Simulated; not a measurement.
# Reflection and absorption of WSe₂

WSe₂ in the hexagonal space group P6₃/mmc; a = 3.271 Å and c = 13.224 Å. The response was computed with PBEsol, for independent particles, on a mesh of 9 × 9 × 2 k-points with the bands interpolated in between, with Gaussian lines of 0.17 eV full width. The curves follow from the dielectric function for the field across the optic axis.

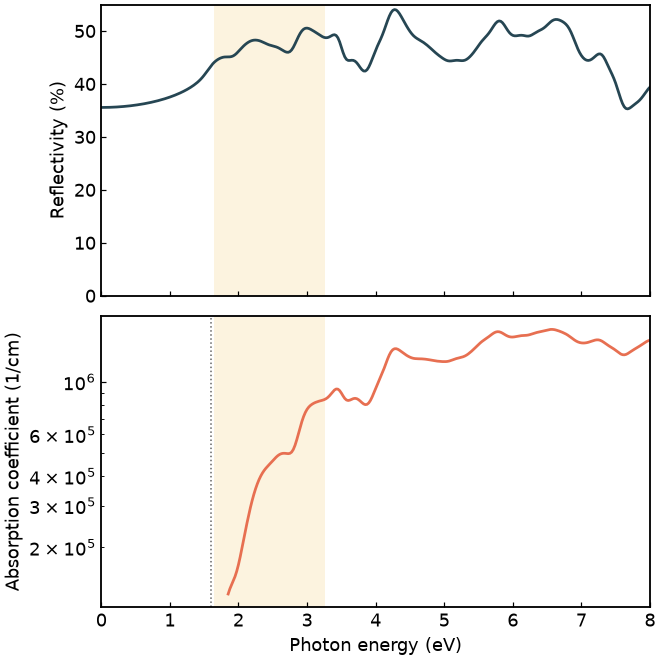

At normal incidence a surface in air reflects 37.5 % of light of 1.0 eV. The dotted line marks the smallest vertical gap, 1.60 eV. The absorption curve is drawn from 1.8 eV on, since nearer the gap the width of the lines shapes it. At 3.0 eV the coefficient is 770000 per cm, so the intensity falls to 1/e within 13.1 nm. Visible light is shaded.

Local fields are left out. The smallest gap of all, 1.04 eV, is indirect; the weak absorption that sets in there needs phonons and is missing here. PBEsol as a rule gives too small a gap, while the missing spin–orbit coupling, sizeable for W, as a rule widens it.

Cost of the run (SCF, optical response and bands, PBEsol, WSe2, 6 atoms, k-mesh 8×8×2, cutoff 420 eV, dense mesh 9×9×2): 2.9 min of wall time on 4 threads of Intel Xeon at 2.50GHz (Skylake/Cascade Lake), shared host.
